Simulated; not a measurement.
# B2SiH6: single-point calculation

The run: single-point calculation of B2SiH6. Method and program: RKS wB97M-V/def2-TZVPP.

The geometry comes from this level: PBE0-D4/def2-TZVP.

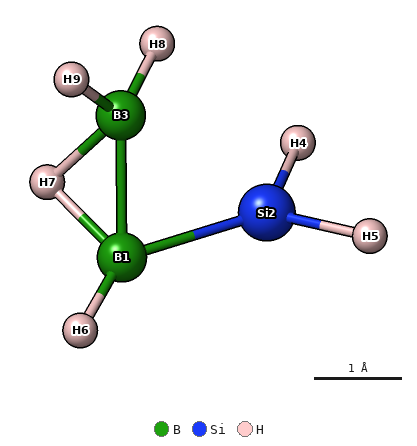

The structure (ball-and-stick view, seen at a tilt; atoms are numbered from 1 in the order of the input). Bond lengths as drawn: B–B 1.67 Å, B–H 1.18 to 1.36 Å, B–Si 1.87 Å and H–Si 1.48 Å.

**Input**
```yaml
crystal:
  periodic: [false, false, false]
  atoms:
    - {symbol: B, position_ang: [0.604624, 0.835105, 0.059579]}
    - {symbol: Si, position_ang: [-0.868083, 0.304116, -0.957529]}
    - {symbol: B, position_ang: [0.227049, -0.652796, 0.710084]}
    - {symbol: H, position_ang: [-0.990056, -0.794917, -1.938024]}
    - {symbol: H, position_ang: [-2.189543, 0.927926, -0.702312]}
    - {symbol: H, position_ang: [1.009509, 1.800987, 0.610814]}
    - {symbol: H, position_ang: [1.396909, -0.219483, 0.157918]}
    - {symbol: H, position_ang: [-0.087981, -1.638010, 0.091073]}
    - {symbol: H, position_ang: [0.380790, -0.803453, 1.884465]}
basis:
  gaussian: {orbitals: def2-TZVPP}
hamiltonian: {xc: {name: wB97M-V}}
```

Launched with:
```bash
dft run in.yaml --threads 2 --pin off --events-out ev --progress --plain --max-ram 4352MiB
```

**Log**
```
Functional definition: wB97M-V
  name "wB97M-V"
  cite "Mardirossian & Head-Gordon, J. Chem. Phys. 144, 214110 (2016) doi:10.1063/1.4952647"
  cite "Becke, J. Chem. Phys. 107, 8554 (1997) doi:10.1063/1.475007"
  cite "Vydrov & Van Voorhis, J. Chem. Phys. 133, 244103 (2010) doi:10.1063/1.3521275"
  # Of w^i u^j: cxij and so on, Table III.
  parameter omega = 0.3/bohr
  parameter cx = 0.15
  parameter cx01 = 1.007
  parameter cx10 = 0.259
  parameter css00 = 0.443
  parameter css04 = -1.437
  parameter css10 = -4.535
  parameter css20 = -3.390
  parameter css43 = 4.278
  parameter cos00 = 1.000
  parameter cos10 = 1.358
  parameter cos20 = 2.924
  parameter cos21 = -8.812
  parameter cos60 = -1.390
  parameter cos61 = 9.142
  parameter b = 6.0
  parameter c = 0.01
  gx(w, u) = 1 - cx + cx01*u + cx10*w
  gss(w, u) = css00 + css04*u^4 + css10*w + css20*w^2 + css43*w^4*u^3
  gos(w, u) = cos00 + cos10*w + (cos20 + cos21*u)*w^2 + (cos60 + cos61*u)*w^6
  exchange = spin_sum(e_x_unif_sr(omega)*gx(b97_w, b97_u_x)) + cx*exact_x_sr(omega) + exact_x_lr(omega)
  correlation = spin_sum(e_c_pw_mod_same_spin*gss(b97_w, b97_u_same))
      + integral(e_c_pw_mod_opposite_spin*gos(b97_w_opposite, b97_u_opposite)) + vv10(b, c)
983 factors; their error is unknown
270 factors; integrals over basis functions are off by at most 1.2e-5 eV
mean field evaluation 1: about -9322.3317 eV, gradient 2.8e1 eV
mean field evaluation 2: about -9323.6192 eV, gradient 2.0e1 eV
mean field evaluation 4: about -9324.8150 eV, gradient 6.8e-1 eV
mean field evaluation 8: about -9324.8198 eV, gradient 3.4e-1 eV
mean field evaluation 16: about -9324.8200 eV, gradient 2.7e-5 eV
mean field -9324.81999858 eV, -342.6808143580 hartree, gradient 2.7e-5 eV, S^2 0.000000; 0 other end points of the search recorded, 0 dependent functions left out
reference -9324.82005489 eV, -342.6808164272 hartree; 15, 15 occupied and 173, 173 virtual orbitals, 983 factors
Total energy: -9324.82005489 eV, -342.6808164272 hartree
```

**Results in brief**

```json
{"quantity": "outcome", "value": "converged"}
{"quantity": "total energy", "value": "−9324.8201 eV"}
{"quantity": "SCF solution under orbital rotations", "value": "stable"}
{"quantity": "hardware", "value": "2 threads of Arm Neoverse V2, 23 GiB of memory available, shared host"}
{"quantity": "wall time", "value": "8 s (CPU time 15 s)"}
{"quantity": "peak memory", "value": "0.47 GiB"}
```
